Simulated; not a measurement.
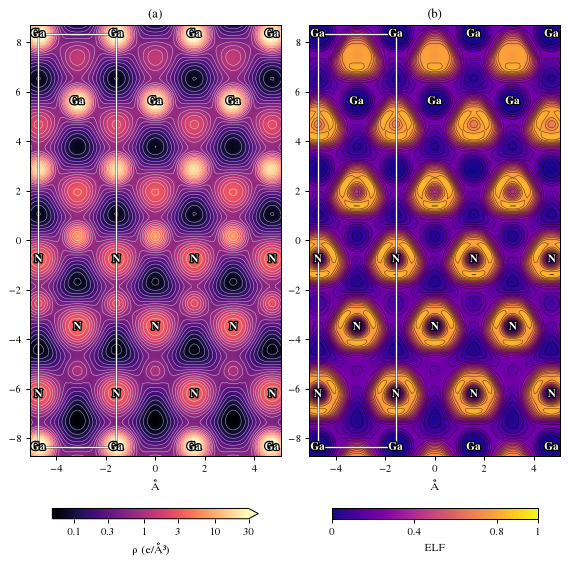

GaN. (a) valence charge density (pseudo); (b) electron localisation function on the (101) plane of the conventional cell.

Space group Cm; a point of a scan over the structure, not its minimum; a structure from a database of computed crystals, not necessarily the ambient phase; not relaxed (largest force 1.5 eV/Å); PAW files of the earlier set (soft_1).

Method: DFT LDA, scalar-relativistic, plane waves, PAW.

Interpret the plot.

Atoms in the plane: Ga and N.
Atoms just off the plane (Ga, 0.3 Å away and N, 0.3 Å away) can leave unmarked features too.
Ga–N (2.13 Å): the density is about 0.53 e/Å³ at the midpoint; the ELF peaks at about 0.85 in the valence shell of N, 0.7 Å from its nucleus, and is about 0.45 at the midpoint.
Between the atoms the lowest density in this plane is 0.05 e/Å³.

Run time: the LDA single point behind this (12 atoms in its input) took 91 s (wall time) on 2 threads of Arm Neoverse N1, with a peak memory of 0.74 GiB. The host was shared with other jobs. The program was a development build.
